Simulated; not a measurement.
# WSeS (model structure) sheet: optical absorption, part 2 of 2

A sheet has no bulk dielectric constant, so the results for WSeS (model structure) are given per area. The cell was made here by substitution or stacking, whether or not such a phase is known.

DFT, PBE, plane-wave PAW, default files, scalar-relativistic, independent-particle optical response without local fields.

So far: The starting structure; Relaxation.

### Step 3. Ground state and bands

The self-consistent density comes first; it also tells whether there is a gap, which decides the occupations and the need for a Drude term.

This step: DFT, PBE, plane-wave PAW, default files, scalar-relativistic, ground state.

input.yaml

```yaml
crystal:
  lattice:
    - [3.2519147104, -2.8e-09, 0.0]
    - [-1.6259573527, 2.8162407515, 0.0]
    - [0.0, 0.0, 30.276815125]
  atoms:
    - { symbol: W, position: [0.0, 0.0, 0.3139014229] }
    - { symbol: Se, position: [0.3333333333, 0.6666666667, 0.3704813718] }
    - { symbol: S, position: [0.3333333333, 0.6666666667, 0.2631243946] }
  periodic: [true, true, false]
kpoints:
  mp_grid: { grid: [8, 8, 1] }
  band_path:
    path:
      - [0.0, 0.0, 0.0]
      - [0.5, 0.0, 0.0]
      - [0.33333333, 0.33333333, 0.0]
      - [0.0, 0.0, 0.0]
    npoints: 20
scf:
  occupations: { method: fermi_dirac, width: 0.05 }
  n_extra_bands: 7
hamiltonian:
  xc: pbe
  pseudopotentials: { kind: paw }
output:
  forces: true
  stress: true
  populations: true
  write_bands: true
  write_density: true
  write_potential: true
  elf: true
  volumetric_format: npy
```

Launch:

```
$ dft run input.yaml --threads 4 --pin off --max-ram 8192MiB --backend cpu --events-out ev --progress --plain --runs-dir out
```

Numbers of over 12 decimals in the logs are rounded to 6 here.

Log:

```text
[...]
Crystal: 3 atoms, lattice volume = 277.280 Å³
Basis set: ecut = 420 eV, 5525 PW (Γ), exchange–correlation on 48×48×432 points (8 copies of the dense FFT grid, shifted against one another)
Bands: 25, of which v1, the nominal top of the filled ones, is band 18 counted from 1 (17 counted from 0)
Symmetry: 6 space group operations
[...]
k-points: 10 of 64 (time reversal used)
[...]
SCF iter   1: F=—  HF=-16758.018098 eV  |F-HF|=—  |Δ(HF+E_count)|=         —  Δρ=2.66e-3  dr2=1.09e-1  ethr=1.77e-3  ⟨swp⟩=15.3  Hψ=2108  notcnv=0
[...]
SCF iter   9: F=-16758.018144 eV  HF=-16758.018144 eV  |F-HF|=2.43e-8  |Δ(HF+E_count)|=   3.52e-8  Δρ=2.79e-6  dr2=7.32e-8  ethr=2.78e-10  ⟨swp⟩=27.9  Hψ=2791  notcnv=0
SCF 1 converged in 9 iterations: F = -16758.018144 eV  dr2 = 7.32e-8
[...]
NSCF: frozen V_eff on 61 k-points
WARN: The input density's exchange-correlation potential varies sharply where the density is thin. Do not read a vacuum level from v_tot or v_xc, or from such a field of the output density. On a cell that repeats whose density bears no net charge and no dipole along the vacuum's axis use v_es (v_loc + v_h of the components); under efield.dipole_correction with no amplitude use v_es + v_field, which holds any external [...]
SCF converged after 9 iterations
Free energy (F): -16758.018144 eV
[...]
Internal energy: -16758.018144 eV  (E = F + TS)
E sigma→0 (E₀):  -16758.018144 eV
Fermi energy:    -4.541136 eV
[...]
--- Forces (eV/Å), atoms counted from 1 ---
  atom   1  W      0.00000000    -0.00000000    -0.00355774
  atom   2  Se     0.00000000     0.00000000    -0.00112705
  atom   3  S      0.00000000     0.00000000     0.00465213
  max |Σ_I F_I| component: 3.27e-5 eV/Å
--- 2D stress c σ (N/m, compression-positive) ---
        0.028296       0.000000       0.000000
        0.000000       0.028296       0.000000
        0.000000       0.000000       0.000000
  P = ½ c Tr σ = 0.0283 N/m
--- Band table (eV; the first three rows and the last of 10) ---
  k-point 0: bands = [... 14 lower, -7.6280, -6.6937, -6.6937, -5.4851, -2.5199, -2.5199, -2.2854 (-2.2854°), -2.2854 (-2.2854°), ... 3 higher]
  k-point 1: bands = [... 14 lower, -7.9467, -6.9842, -6.7427, -5.6146, -3.0024, -2.6926, -2.5686, -2.0866, ... 3 higher]
  k-point 2: bands = [... 14 lower, -8.0117, -7.1247, -7.0332, -6.2152, -3.3643, -2.9357, -2.3662, -1.4122, ... 3 higher]
  k-point 9: bands = [... 14 lower, -8.9980, -8.7022, -7.6468, -5.5760, -3.4928, -2.2277, -1.8310, -0.4669, ... 3 higher]
  ° read free of the cell's end (the report's vacuum.weakly_bound_levels)
--- Löwdin populations: 3 sites ---
  site symbol       q [e]
     0      W     13.5571
     1     Se     16.0903
     2      S      6.1282
  spilling = 0.006235 (of n_electrons = 36.000000)
```

Elapsed: 6 s, on 4 threads of Arm Neoverse V2, shared host; peak memory 0.67 GiB.

In the SCF lines HF is the Harris–Foulkes energy and dr2 the Hartree energy of the density residual, in eV; the loop may stop once dr2 is under the threshold and the program's other checks hold. Hψ counts applications of the Hamiltonian.

Numbers from this step:

- free energy: -16758.0181 eV
- Fermi energy: -4.541 eV
- gap by band count: 1.992 eV
- electrons: 36
- symmetry operations: 6
- gap on the k-mesh: 1.992 eV
- gap on the path: 1.699 eV
- least direct gap on the path: 1.699 eV

There is a gap, 1.70 eV on the path, so no carriers' term is needed.

Electronic bands along the path, in eV, zero at the Fermi level; v1 is the highest filled band, c1 the lowest empty one:

```
point     v4     v3     v2     v1    c1    c2    c3    c4
    Γ  -3.09  -2.15  -2.15  -0.94  2.02  2.02  2.26  2.26
    M  -4.07  -3.00  -1.91  -1.78  1.73  2.07  2.94  3.66
    K  -4.66  -4.12  -3.19  -0.88  0.82  2.22  2.86  4.30
    Γ  -3.09  -2.15  -2.15  -0.94  2.02  2.02  2.26  2.26
```

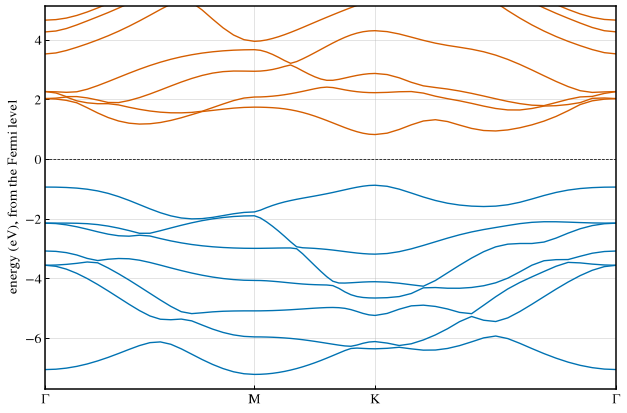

Electronic bands along the path; lines of filled and empty bands in two colours.

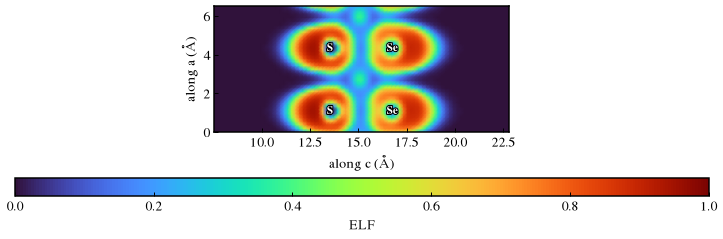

ELF in the ca plane at fractional y = 0.667, with atoms of Se and S within 0.2 Å of it. It is the smooth field of the valence electrons, not physical close to the nuclei. The far vacuum is left out of the map.

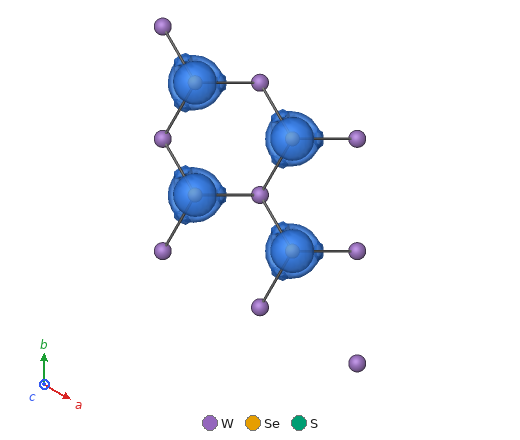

Surface of ELF = 0.85. 2×2×1 cells are drawn. Bonds to atoms that aren't drawn are left out. S lies hidden behind other atoms in this view.

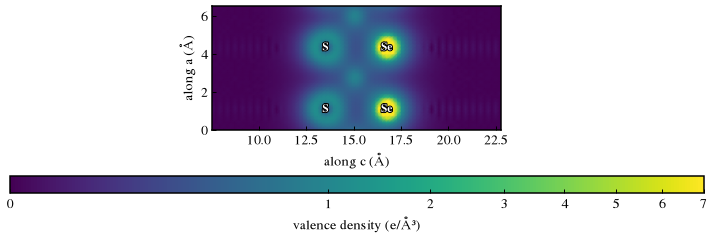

Valence density in the ca plane at fractional y = 0.667, with atoms of Se and S within 0.2 Å of it. It is the smooth field of the valence electrons, not physical close to the nuclei. The colour scale is stretched toward low values. The far vacuum is left out of the map.

### Step 4. Spectrum

With the density converged, the vertical transitions are summed over the zone.

This step: DFT, PBE, plane-wave PAW, default files, scalar-relativistic, independent-particle optical response without local fields.

input.yaml, the sections that differ from step 3:

```yaml
kpoints:
  mp_grid: { grid: [8, 8, 1] }
scf:
  occupations: { method: fixed }
output:
  optics:
    e_range: [0, 15]
    de: 0.05
    sigma: 0.1
    nscf_kmesh: { grid: [21, 21, 1] }
    bands: { spectra_wanted_up_to: 15 }
# crystal, hamiltonian: as in step 3
```

Log:

```text
[...]
Crystal: 3 atoms, lattice volume = 277.280 Å³
Basis set: ecut = 420 eV, 5525 PW (Γ)
Bands: 22, of which v1, the nominal top of the filled ones, is band 18 counted from 1 (17 counted from 0)
Symmetry: 6 space group operations
[...]
k-points: 10 of 64 (time reversal used)
[...]
SCF iter   1: F=—  HF=-16758.017707 eV  |F-HF|=—  |Δ(HF+E_count)|=         —  Δρ=2.66e-3  dr2=1.08e-1  ethr=1.77e-3  ⟨swp⟩=7.2  Hψ=1178  notcnv=0  defer=18
[...]
SCF iter  13: F=-16758.018134 eV  HF=-16758.018134 eV  |F-HF|=1.82e-11  |Δ(HF+E_count)|=  1.46e-11  Δρ=1.37e-8  dr2=2.09e-12  ethr=1.00e-12  ⟨swp⟩=10.8  Hψ=1134  notcnv=0
SCF 1 converged in 13 iterations: F = -16758.018134 eV  dr2 = 2.09e-12
[...]
output.optics: what the bands over the 69 summed would add to eps1, eps2 and the energy-loss function is held between a lower and an upper bound (7 Lanczos steps). eps1, eps2 and their loss function (loss_summed_bands) are given on every row as the summed bands alone make them. Along an axis, on a row where the two bounds hold the loss function to about 1 % of the greater of itself and 0.5 % of |1/eps|, its cell (loss_completed) is given, with the completed eps1 and eps2 that it is formed of (a cell that is left empty reads nan in the table and null in the record). The two bounds hold it so along every axis on all 301 rows up to 15.000 eV. [rest of the remark cut]
SCF converged after 13 iterations
Free energy (F): -16758.018134 eV
[...]
Internal energy: -16758.018134 eV  (E = F + TS)
E sigma→0 (E₀):  -16758.018134 eV
Fermi energy:    -5.484739 eV
[...]
--- Band table (eV; the first three rows and the last of 10) ---
  k-point 0: bands = [... 14 lower, -7.6277, -6.6934, -6.6934, -5.4847, -2.5195, -2.5195, -2.2852, -2.2852]
  k-point 1: bands = [... 14 lower, -7.9463, -6.9840, -6.7424, -5.6142, -3.0020, -2.6923, -2.5683, -2.0863]
  k-point 2: bands = [... 14 lower, -8.0114, -7.1244, -7.0329, -6.2149, -3.3639, -2.9354, -2.3659, -1.4119]
  k-point 9: bands = [... 14 lower, -8.9977, -8.7019, -7.6465, -5.5757, -3.4925, -2.2274, -1.8307, -0.4665]
```

The job ended after 64 s (4 threads; peak memory 1.4 GiB; 4.1 min of CPU time).

This step gave:

```
static polarisability along x                         : 7.146 Å
onset (0.5 % absorbance, or the direct gap if higher) : 1.699 eV
strongest absorbance peak                             : 4.020 eV
peak absorbance                                       : 20.63 %
least direct gap on the mesh                          : 1.699 eV
bands summed                                          : 69
spectra valid up to                                   : 21.88 eV
program's estimate of the k-sum error in Im epsilon   : 0.07 %
electrons in the f-sum                                : 22.38
```

The absorbance of the free sheet, E ∥ x or y has structure finer than the step of the table below, so its rows give means over 1 eV, whole bins alone (the curve runs from 0 to 15 eV). Peaks (eV: height): 3.0: 20.3, 4.0: 20.6, 5.3: 17.9, 6.4: 18.9, 7.0: 18.1, 8.2: 11.2, 10.9: 14.9.

The absorbance of the free sheet, E ∥ x or y by photon energy; means over each step:

```
photon energy (eV)  absorbance of the free sheet, E ∥ x or y (%)
                 1                                        2.9e-4
                 2                                          4.15
                 3                                          16.8
                 4                                          17.0
                 5                                          15.1
                 6                                          15.9
                 7                                          13.1
                 8                                          10.1
                 9                                          9.96
                10                                          12.2
                11                                          13.3
                12                                          10.7
                13                                          9.56
                14                                          7.82
```

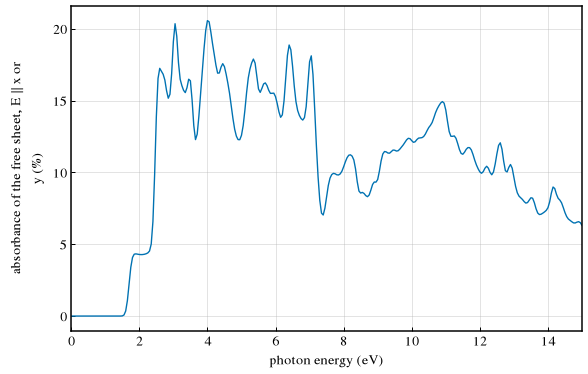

Absorbance of the free sheet, E ∥ x or y, plotted against photon energy.

The Im polarisability per area, E ∥ x or y has structure finer than the step of the table below, so its rows give means over 1 eV, whole bins alone (the curve runs from 0 to 15 eV). Peaks (eV: height): 2.6: 12.8, 3.0: 13.4, 4.0: 10.3, 5.3: 6.47, 6.4: 5.79.

Table of Im polarisability per area, E ∥ x or y by photon energy; means over each step:

```
photon energy (eV)  Im polarisability per area, E ∥ x or y (Å)
                 1                                      3.1e-4
                 2                                        3.28
                 3                                        10.8
                 4                                        8.14
                 5                                        5.68
                 6                                        5.01
                 7                                        3.50
                 8                                        2.21
                 9                                        1.93
                10                                        2.19
                11                                        2.22
                12                                        1.58
                13                                        1.29
                14                                       0.957
```

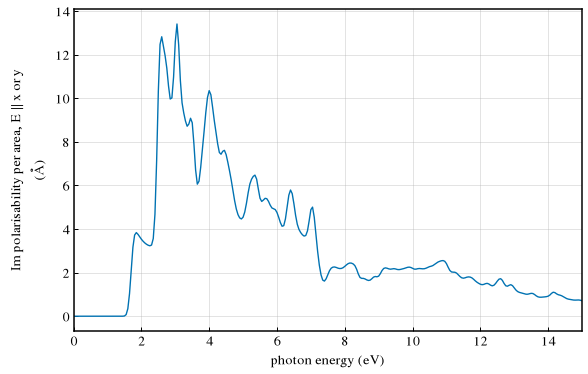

Im polarisability per area, E ∥ x or y, plotted against photon energy.

The Re polarisability per area, E ∥ x or y by photon energy:

```
photon energy (eV)  Re polarisability per area, E ∥ x or y (Å)
                 0                                        7.15
                 1                                        7.93
                 2                                        9.88
                 3                                        6.83
                 4                                        1.96
                 5                                       0.403
                 6                                       -1.27
                 7                                       -1.64
                 8                                       -1.04
                 9                                      -0.461
                10                                      -0.778
                11                                       -1.47
                12                                       -1.39
                13                                       -1.60
                14                                       -1.09
                15                                       -1.20
```

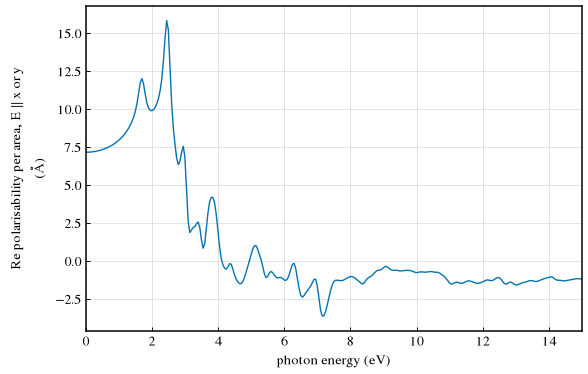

Re polarisability per area, E ∥ x or y against photon energy.

### Step 5. Static response with local fields

Perturbation theory gives the static response with local fields and the functional's kernel, and it needs no empty bands.

This step: DFT, PBE, plane-wave PAW, default files, scalar-relativistic, static field response by perturbation theory with local fields.

input.yaml: that of step 4 with these lines changed.

```diff
@@ -17,8 +17,2 @@
   pseudopotentials: { kind: paw }
-output:
-  optics:
-    e_range: [0, 15]
-    de: 0.05
-    sigma: 0.1
-    nscf_kmesh: { grid: [21, 21, 1] }
-    bands: { spectra_wanted_up_to: 15 }
+dielectric: {}
```

Log:

```text
[...]
Crystal: 3 atoms, lattice volume = 277.280 Å³
Basis set: ecut = 420 eV, 5525 PW (Γ), exchange–correlation on 48×48×432 points (8 copies of the dense FFT grid, shifted against one another)
Bands: 22, of which v1, the nominal top of the filled ones, is band 18 counted from 1 (17 counted from 0)
Symmetry: 6 space group operations
k-points: 21 of 64 (irreducible under 2 space group operations, time reversal used)
[...]
SCF iter   1: F=—  HF=-16758.017963 eV  |F-HF|=—  |Δ(HF+E_count)|=         —  Δρ=2.67e-3  dr2=1.08e-1  ethr=1.77e-3  ⟨swp⟩=7.4  Hψ=2508  notcnv=0  defer=40
[...]
SCF iter  11: F=-16758.018144 eV  HF=-16758.018144 eV  |F-HF|=6.18e-11  |Δ(HF+E_count)|=  6.48e-10  Δρ=7.15e-8  dr2=5.07e-11  ethr=1.00e-12  ⟨swp⟩=11.9  Hψ=2583  notcnv=0
SCF 1 converged in 11 iterations: F = -16758.018144 eV  dr2 = 5.07e-11
[...]
DFPT response loops at Γ: preconditioner auto → none (the input reference at scf.mixing.eps_inf says where Resta's filter doesn't serve); β = 0.50; Broyden in place of MSR1
── the response to a field inside a basis, on 10×10×1 k-points: an SCF that follows is theirs, and a resumed run solves both again ──
Bands: 19, of which v1, the nominal top of the filled ones, is band 18 counted from 1 (17 counted from 0)
k-points: 30
[...]
Eigensolver: Dense (30 Hₖ)
SCF iter   1: F=—  HF=-16758.009059 eV  |F-HF|=—  |Δ(HF+E_count)|=         —  Δρ=9.34e-5  dr2=4.71e-6  ethr=1.00e-1
[...]
SCF iter   4: F=-16758.009065 eV  HF=-16758.009065 eV  |F-HF|=2.57e-8  |Δ(HF+E_count)|=   9.60e-8  Δρ=2.26e-6  dr2=3.73e-8  ethr=2.15e-9
SCF 1 converged in 4 iterations: F = -16758.009065 eV  dr2 = 3.73e-8
[...]
SCF converged after 11 iterations
Free energy (F): -16758.018144 eV
[...]
Internal energy: -16758.018144 eV  (E = F + TS)
E sigma→0 (E₀):  -16758.018144 eV
Fermi energy:    -5.484923 eV
[...]
--- Band table (eV; the first three rows and the last of 21) ---
  k-point 0: bands = [... 14 lower, -7.6279, -6.6935, -6.6935, -5.4849, -2.5197, -2.5197, -2.2853, -2.2853]
  k-point 1: bands = [... 14 lower, -7.9465, -6.9841, -6.7426, -5.6144, -3.0023, -2.6925, -2.5684, -2.0865]
  k-point 2: bands = [... 14 lower, -8.0115, -7.1246, -7.0331, -6.2150, -3.3642, -2.9356, -2.3661, -1.4121]
  k-point 20: bands = [... 14 lower, -8.8521, -8.6170, -7.3186, -5.9355, -3.2276, -2.4397, -2.1495, -0.6629]
--- Dielectric response (ions clamped): 3 representative field directions + reference, inside a basis on a mesh of 100 k-points (Σ response iterations 21) ---
  ε∞ (high-frequency dielectric tensor):
        3.832127     0.000000     0.000000
        0.000000     3.832127     0.000000
        0.000000     0.000000     1.176206
  α∞ (the layer's polarisability for a field applied outside it; Å, Gaussian; ε∞ is over the cell's 30.277 Å):
        6.823592     0.000000     0.000000
        0.000000     6.823592     0.000000
        0.000000     0.000000     0.424543
  Born effective charges Z* (e; rows j = field, columns β = displacement):
    site 0:
        -0.84868   -0.00000   -0.00000
        -0.00000   -0.84868   -0.00000
        -0.00000   -0.00000   -0.05936
    site 1:
         0.69362    0.00000    0.00000
         0.00000    0.69362   -0.00000
         0.00000    0.00000    0.03741
    site 2:
         0.15505   -0.00000   -0.00000
         0.00000    0.15505    0.00000
        -0.00000    0.00000    0.02195
  Z* charge neutrality: 1.094e-3 e pre-enforcement
  solved inside a basis spanned on kpoints, on 10×10×1 k-points transformed towards the longest dipole: ε∞ is read to err by 1.1e-2, Z* by 1.7e-2 e (field_mesh: kpoints solves on kpoints); Z* is corrected for what the basis lacks
```

Wall time 30 s (4 threads); peak memory 1.1 GiB; 1.9 min of CPU time.

Numbers from this step:

| Item | Value |
| --- | --- |
| static polarisability along x | 6.824 Å |

Polarisability per area with local fields (Å):

```
6.82 0.00 0.00
0.00 6.82 0.00
0.00 0.00 0.42
```

Diagonal elements. Born, by row:

```
atom  Z*xx (e)  Z*yy (e)  Z*zz (e)
  W1    -0.849    -0.849    -0.059
 Se2     0.694     0.694     0.037
  S3     0.155     0.155     0.022
```

The principal values of the polarisability per area with local fields are 0.42, 6.82 and 6.82 Å.

### Step 6. Summary of results

```
gap on the path                                                   : 1.70 eV
least direct gap on the path                                      : 1.70 eV
static polarisability along x                                     : 7.15 Å
onset (0.5 % absorbance, or the direct gap if higher)             : 1.70 eV
strongest absorbance peak                                         : 4.02 eV
peak absorbance                                                   : 20.6 %
static polarisability along x (static response with local fields) : 6.82 Å
```

In words: At this level (PBE, independent particles) the WSeS sheet has a static in-plane polarisability of 7.15 Å (6.82 Å with local fields) and absorbs 4.4 % of green light at normal incidence. The gap on the path is direct, 1.70 eV. Lines 0.1 eV wide carry a tail of absorption under the direct gap, past the threshold already at 1.61 eV. In the base run the highest peak of the absorbance is 20.6 % of normally incident light, at 4.02 eV (E ∥ x, up to 15 eV). With local fields and the functional's kernel the static response is 6.82 against 7.15 for independent particles (-5 %). In the base spectrum excitons and phonon-assisted transitions are missing, and so are local fields; PBE gaps are as a rule too small, which pulls the onset down and the polarisability up. In the base run ε includes the program's bounded estimate of what the bands above those summed add. Spin-orbit coupling is left out although heavy atoms are present. In the base run the cell is 30.3 Å high, and the in-plane polarisability is (ε − 1) times that height over 4π; a run in another cell uses its own height.

[Logs are printed without paths, hosts, clocks, repeated set-up lines and the standing remarks that a program may print on its own settings, such as how far it seeks lower states.]

[Hosts, paths, dates, database ids (printed as entryN), source tags and the programs' standing remarks are cut or masked in the printed files.]
